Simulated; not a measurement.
# Single-point calculation of GeSi31 (charge −1) (part 1 of 2)

System: GeSi31 (defect cell, 32 atoms in the cell, total charge −1).
Method: DFT, revPBE, plane waves, PAW, spin-polarised.

The structure derives from a Materials Project entry.

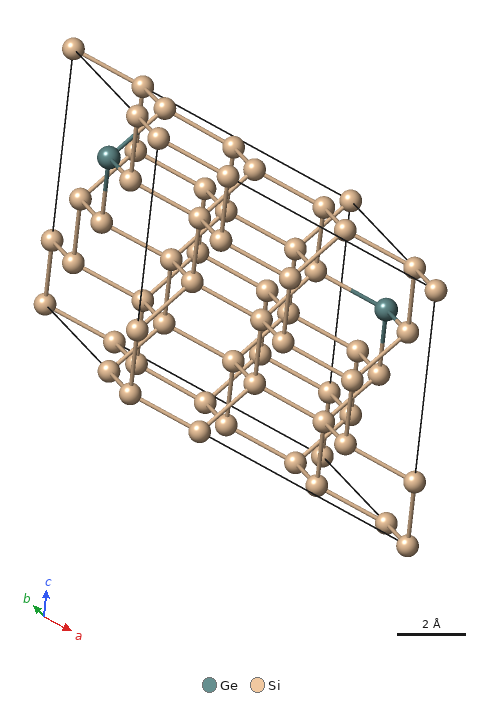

**Figure 1.** The structure (ball-and-stick view of the cell of the calculation, seen slightly off an axis). Near neighbours in the crystal (not all of them lie inside the picture): Ge has 4 Si at 2.39 Å; Si has 4 Si at 2.35 Å; Si has 1 Ge at 2.39 Å and 3 Si at 2.35 Å.

## The input
```yaml
crystal:
  lattice:
    - [-5.433834161, 5.433834161, -5.433834161]
    - [5.433834161, -5.433834161, -5.433834161]
    - [-5.433834161, -5.433834161, 5.433834161]
  atoms:
    - { symbol: Ge, position: [0.0002711011, 0.4995537754, 0.7489171892], spin: 0.2 }
    - { symbol: Si, position: [0.7497720511, 0.4995816107, -0.0004441739] }
    - { symbol: Si, position: [0.5002725928, 0.4995499569, 0.2489292693] }
    - { symbol: Si, position: [0.2507484086, 0.2489105639, 0.7489553218] }
    - { symbol: Si, position: [0.2508316709, 0.4995839085, 0.4984919647] }
    - { symbol: Si, position: [0.0002625245, 0.2489760821, -0.0004914296] }
    - { symbol: Si, position: [0.7497462663, 0.2489704735, 0.2478808464] }
    - { symbol: Si, position: [0.5002632324, -0.0004522052, 0.748930024] }
    - { symbol: Si, position: [0.4991940801, 0.2490360095, 0.4985139655] }
    - { symbol: Si, position: [0.2509078608, 0.0006541759, -0.0003659731] }
    - { symbol: Si, position: [0.0002714956, -0.0004426577, 0.2489307773] }
    - { symbol: Si, position: [0.7496789873, 0.7499672967, 0.7489530373] }
    - { symbol: Si, position: [0.7498447275, -0.0014768862, 0.4985734147] }
    - { symbol: Si, position: [0.5013234462, 0.7501087905, -0.0004193357] }
    - { symbol: Si, position: [0.250814805, 0.7500409623, 0.2500061981] }
    - { symbol: Si, position: [0.0002594059, 0.7500325881, 0.4984336336] }
    - { symbol: Si, position: [0.2542312142, 0.7535130696, 0.0029555115], spin: 0.2 }
    - { symbol: Si, position: [0.0003283897, 0.7499001889, 0.248717584] }
    - { symbol: Si, position: [0.7499614334, 0.7489069401, 0.4986853018] }
    - { symbol: Si, position: [0.4999333311, 0.499507709, -0.0008017221] }
    - { symbol: Si, position: [0.4999941586, 0.7498943177, 0.7490544336] }
    - { symbol: Si, position: [0.2505771361, 0.4995125616, 0.248689368] }
    - { symbol: Si, position: [0.0002538544, 0.4995023576, 0.4949044726], spin: 0.2 }
    - { symbol: Si, position: [0.7499581379, 0.2492364083, -0.0016487678] }
    - { symbol: Si, position: [0.7462905065, 0.4995090477, 0.7490141717], spin: 0.2 }
    - { symbol: Si, position: [0.5006606743, 0.2502265546, 0.2493888079] }
    - { symbol: Si, position: [0.2496309918, 0.249243795, 0.4986885935] }
    - { symbol: Si, position: [0.0002604986, -0.0008232787, -0.0008023896] }
    - { symbol: Si, position: [0.0003254731, 0.2456122543, 0.7490528855], spin: 0.2 }
    - { symbol: Si, position: [0.7509023703, -0.0001607587, 0.2493522945] }
    - { symbol: Si, position: [0.5005880347, -0.000170569, 0.4995276167] }
    - { symbol: Si, position: [0.2505669813, -0.0008219666, 0.7490176932] }
  host:
    lattice:
      - [0.0, 2.7169170805, 2.7169170805]
      - [2.7169170805, 0.0, 2.7169170805]
      - [2.7169170805, 2.7169170805, 0.0]
    atoms:
      - { symbol: Si, position: [0.25, 0.25, 0.25] }
      - { symbol: Si, position: [0.0, 0.0, 0.0] }
total_charge: -1
basis:
  xc_grid: 2
kpoints:
  mp_grid: { grid: [3, 3, 3], shift: [0.0, 0.0, 0.0] }
hamiltonian:
  xc: revpbe
scf:
  occupations: { method: gaussian, width: 0.02 }
output:
  forces: true
  eigenvalues: true
magnetization:
  spin_polarized: true
```

Run on 4 threads of Arm Neoverse V2, 24 GiB of memory available, shared host.

Launched with:
```bash
dft run input.yaml --threads 4 --pin off --max-ram 10240MiB --backend cpu --events-out ev --progress --plain --runs-dir out
```

## Output
```
Engine: dft, aarch64-unknown-linux-gnu
Pseudopotentials: kind: paw
Pseudopotential: Ge, paw, valence charge 14, recommended cutoff 420 eV (normal), Ge.paw
Pseudopotential: Si, paw, valence charge 4, recommended cutoff 420 eV (normal), Si.paw
Functional definition: revPBE
  parameter kappa = 1.245
  parameter beta = 0.06672455060314922
  exchange = pbe_x(kappa = kappa, mu = beta*pi^2/3)
  correlation = pbe_c(beta = beta)
Crystal: 32 atoms, lattice volume = 641.770 Å³
Basis set: ecut = 420 eV, 12527 PW (Γ), exchange–correlation on 128×128×128 points (8 copies of the dense FFT grid, shifted against one another)
Bands: 102, of which v1, the nominal top of the filled ones, is band 70 counted from 1 (69 counted from 0)
Symmetry: 1 space group operations
Space group: P1 (ITA 1), of the structure as read, at distance tolerance 8.6e-5 Å
Magnetic group: BNS 1.1 (UNI 1), of the structure as read, at distance tolerance 8.6e-5 Å
k-points: 14 of 27 (time reversal used)
Non-local potential: Ge, projectors of the file, l = 0: 2, l = 1: 2, l = 2: 3, l = 3: 1
Non-local potential: Si, projectors of the file, l = 0: 2, l = 1: 2, l = 2: 2
PAW form: soft (Blöchl's): semilocal exchange-correlation on the pseudo side does not see the compensation charge
PAW frozen core: Ge, regenerated for the run's functional, and the local potential with it (the file was generated under x = pbe(κ = 0.804, μ = 0.2195149727645171), c = pbe(β = 0.06672455060314922))
PAW frozen core: Si, regenerated for the run's functional, and the local potential with it (the file was generated under x = pbe(κ = 0.804, μ = 0.2195149727645171), c = pbe(β = 0.06672455060314922))
PAW one-centre angular grid: Ge, 590 points (default); XC on 64 Gauss nodes
PAW one-centre angular grid: Si, 110 points (default); XC on 64 Gauss nodes
Initial density: superposition of atomic densities (chi_scale 0.1, normalization cell)
Starting moments: Σ|m| = 1 μB on 5 of 32 sites
Initial wavefunctions: pseudopotential atomic-orbital guess
Functional: x = revpbe(κ = 1.245, μ = 0.2195149727645171), c = pbe(β = 0.06672455060314922)
SCF iter   1: F=—  HF=-24072.887622 eV  |F-HF|=—  |Δ(HF+E_count)|=         —  Δρ=2.33e-2 (↑2.33e-2 ↓2.28e-2)  dr2=1.21e1  dr2_m=9.11e-2  M=0.103 μB ∫|m|=0.193 μB  β_m=0.30  ethr=3.10e-3  ⟨swp⟩=7.0  Hψ=14132  notcnv=0  defer=38
preconditioner: auto → Resta (q_TF=auto, 2.114 Å⁻¹)  ε∞=5.3  [insulator: Δε(μ)=0.161 eV  Ē_g=8.033 eV  σ=0.020 eV  W_gap=0.76  n_scr=86 (ndim 8)  ℏωp=16.6 eV  f_vac=0.000  D(μ)=10.57/eV (n_scr^D=54)  ε∞_Penn≈5.3]
spin=Collinear: Resta preconditioning applied to the charge; magnetization (m = ρ↑ − ρ↓) channel mixes plain (no charge-response kernel on spin).
SCF iter   2: F=—  HF=-24071.833235 eV  |F-HF|=—  |Δ(HF+E_count)|=    1.05e0  Δρ=1.73e-2 (↑1.73e-2 ↓1.72e-2)  dr2=6.76e0  dr2_m=4.58e-2  M=0.094 μB ∫|m|=0.161 μB  β_m=0.30  ethr=3.10e-3  ⟨swp⟩=1.0  Hψ=3304  notcnv=0  defer=98
SCF iter   3: F=—  HF=-24070.593280 eV  |F-HF|=—  |Δ(HF+E_count)|=    1.24e0  Δρ=3.42e-3 (↑2.09e-3 ↓3.42e-3)  dr2=2.26e-1  dr2_m=2.28e-2  M=0.087 μB ∫|m|=0.134 μB  β_m=0.30  ethr=3.10e-3  ⟨swp⟩=3.5  Hψ=4105  notcnv=0  defer=98
SCF iter   4: F=—  HF=-24070.598381 eV  |F-HF|=—  |Δ(HF+E_count)|=   5.10e-3  Δρ=1.88e-3 (↑1.75e-3 ↓1.88e-3)  dr2=4.82e-2  dr2_m=1.15e-2  M=0.074 μB ∫|m|=0.114 μB  β_m=0.30  ethr=1.63e-4  ⟨swp⟩=2.7  Hψ=4681  notcnv=0  defer=710
SCF iter   5: F=—  HF=-24070.630860 eV  |F-HF|=—  |Δ(HF+E_count)|=   3.25e-2  Δρ=1.29e-3 (↑1.29e-3 ↓1.18e-3)  dr2=1.17e-2  dr2_m=5.83e-3  M=0.063 μB ∫|m|=0.095 μB  β_m=0.30  ethr=3.47e-5  ⟨swp⟩=2.9  Hψ=3959  notcnv=0  defer=710
SCF iter   6: F=—  HF=-24070.652007 eV  |F-HF|=—  |Δ(HF+E_count)|=   2.11e-2  Δρ=8.63e-4 (↑6.29e-4 ↓8.63e-4)  dr2=1.55e-3  dr2_m=2.97e-3  M=0.053 μB ∫|m|=0.080 μB  β_m=0.30  ethr=8.39e-6  ⟨swp⟩=2.0  Hψ=4368  notcnv=0  defer=710
SCF iter   7: F=—  HF=-24070.653873 eV  |F-HF|=—  |Δ(HF+E_count)|=   1.87e-3  Δρ=5.26e-4 (↑5.01e-4 ↓5.26e-4)  dr2=1.79e-4  dr2_m=1.52e-3  M=0.045 μB ∫|m|=0.068 μB  β_m=0.30  ethr=1.12e-6  ⟨swp⟩=2.0  Hψ=4312  notcnv=0  defer=710
Mixer restart at iter 7: flushing history
spin-set hold released at iteration 7 (site moments contracting): the magnetisation degrees of freedom join the quasi-Newton model from the next iteration; the mixer history was flushed
SCF iter   8: F=—  HF=-24070.654215 eV  |F-HF|=—  |Δ(HF+E_count)|=   3.42e-4  Δρ=3.71e-4 (↑3.71e-4 ↓3.66e-4)  dr2=9.01e-5  dr2_m=7.85e-4  M=0.039 μB ∫|m|=0.057 μB  β_m=0.65  ethr=1.29e-7  ⟨swp⟩=2.0  Hψ=4096  notcnv=0  defer=710
SCF iter   9: F=—  HF=-24070.654977 eV  |F-HF|=—  |Δ(HF+E_count)|=   7.62e-4  Δρ=3.74e-5 (↑3.69e-5 ↓3.74e-5)  dr2=6.86e-6  dr2_m=6.81e-6  M=0.017 μB ∫|m|=0.023 μB  β_m=0.60  ethr=6.49e-8  ⟨swp⟩=3.1  Hψ=5286  notcnv=0  defer=710
SCF iter  10: F=—  HF=-24070.654894 eV  |F-HF|=—  |Δ(HF+E_count)|=   8.28e-5  Δρ=2.19e-5 (↑2.19e-5 ↓2.14e-5)  dr2=4.59e-7  dr2_m=2.63e-6  M=0.013 μB ∫|m|=0.017 μB  β_m=0.80  ethr=4.93e-9  ⟨swp⟩=2.0  Hψ=4108  notcnv=0  defer=710
SCF iter  11: F=—  HF=-24070.654908 eV  |F-HF|=—  |Δ(HF+E_count)|=   1.39e-5  Δρ=6.51e-6 (↑6.40e-6 ↓6.51e-6)  dr2=7.28e-8  dr2_m=2.37e-7  M=0.006 μB ∫|m|=0.008 μB  β_m=0.90  ethr=7.19e-11  ⟨swp⟩=14.6  Hψ=19736  notcnv=0
SCF iter  12: F=—  HF=-24070.654910 eV  |F-HF|=—  |Δ(HF+E_count)|=   1.95e-6  Δρ=2.14e-6 (↑2.11e-6 ↓2.14e-6)  dr2=1.18e-8  dr2_m=2.59e-8  M=0.003 μB ∫|m|=0.004 μB  β_m=0.95  ethr=5.24e-11  ⟨swp⟩=4.8  Hψ=9774  notcnv=0
SCF iter  13: F=—  HF=-24070.654910 eV  |F-HF|=—  |Δ(HF+E_count)|=   2.78e-7  Δρ=1.09e-6 (↑1.09e-6 ↓1.04e-6)  dr2=1.61e-9  dr2_m=6.61e-9  M=0.001 μB ∫|m|=0.002 μB  β_m=0.98  ethr=8.46e-12  ⟨swp⟩=4.5  Hψ=8814  notcnv=0
SCF iter  14: F=—  HF=-24070.654910 eV  |F-HF|=—  |Δ(HF+E_count)|=   8.81e-8  Δρ=2.55e-7 (↑2.55e-7 ↓2.52e-7)  dr2=8.39e-11  dr2_m=3.64e-10  M=0.000 μB ∫|m|=0.000 μB  β_m=0.99  ethr=1.16e-12  ⟨swp⟩=4.4  Hψ=7836  notcnv=0
SCF iter  15: F=-24070.654910 eV  HF=-24070.654910 eV  |F-HF|=2.18e-11  |Δ(HF+E_count)|=   4.33e-9  Δρ=3.44e-8 (↑2.94e-8 ↓3.44e-8)  dr2=9.18e-12  dr2_m=4.64e-12  M=0.000 μB ∫|m|=0.000 μB  ethr=1.00e-12  ⟨swp⟩=3.0  Hψ=6322  notcnv=0
SCF 1 converged in 15 iterations: F = -24070.654910 eV  dr2 = 9.18e-12
  greatest PAW one-centre occupation: 0.998 electrons in one spin orbital (limit 2), on the Ge atom at site 0 (counted from 0), in its partial waves of l = 2
```

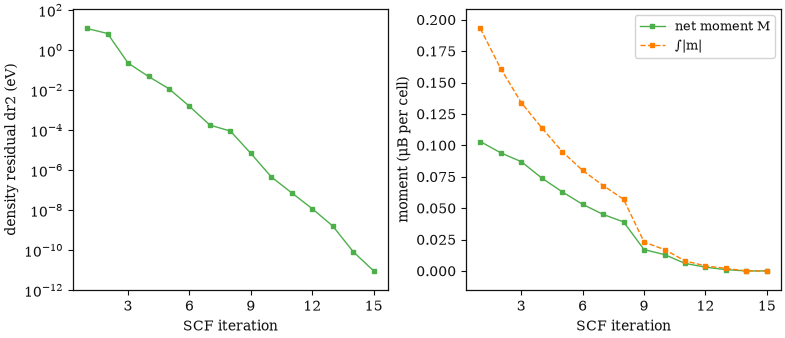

**Figure 2.** Convergence of the self-consistent field: density residual dr2 and magnetic moment against the SCF iteration. The residual falls at every step. The net moment goes from 0.1 to 0.0 μB per cell, and ∫|m| falls to zero.

```
WARN: the starting moments were not kept: the SCF closed with an absolute magnetisation of 3.2e-5 μB, where they sum to 1 μB in size (5 sites). That is at most 0.1 of that sum. Measured as dr2_m measures the in/out step, that magnetisation stands 4.9e-12 eV from none, at or under the dr2_threshold of 1.0e-7 eV: it is no larger than a step whose dr2_m would equal this threshold. The system may hold no moment; this SCF shows only that its start led to no more than that. To try another start: raise the starting moments (crystal.atoms[].spin, magnetization.per_species, magnetization.initial_magnetization, or on a non-collinear deck that types none of these the spinor_matrix: blocks that start its atoms; where the total moment is fixed, keep their sum and leave initial_magnetization as it is; typed ones take the place of any that the run laid by itself, positive ones on a crystal's lanthanoids without a Hubbard term where scf.initial_density.shell_occupations: [] is typed) or, if the notice of its spin-set hold's release reads "site moments contracting" or "site moments show no strong build", lengthen the hold (scf.mixing.spin_hold: { on: { confirm: 4 } }). Each may lead to a state that holds a moment. A second SCF, from the converged charge density, with the starting moments and any scf.initial_density.shell_occupations laid on it anew, would have followed, and was not run: the deck does not ask for one (magnetization.retry_lost_moments is false, the default). To let it run, set magnetization.retry_lost_moments: true and run the deck again, where that key's refused combinations let it; where memory then withholds it, that run's warning says so.
SCF converged after 15 iterations
Magnetization: 0.0000 μB (69.5000 up, 69.5000 down)
Absolute magnetization: 0.0000 μB (∫|ρ↑−ρ↓|, with the PAW one-centre terms)
Spin contamination: 0.0000 ħ² per cell (⟨S²⟩ above its minimum at these occupations)
```

Run time: the run behind this (32 atoms in its input) took 1.8 min (wall time) on 4 threads of Arm Neoverse V2. The machine was shared with other jobs. The program was a development build.
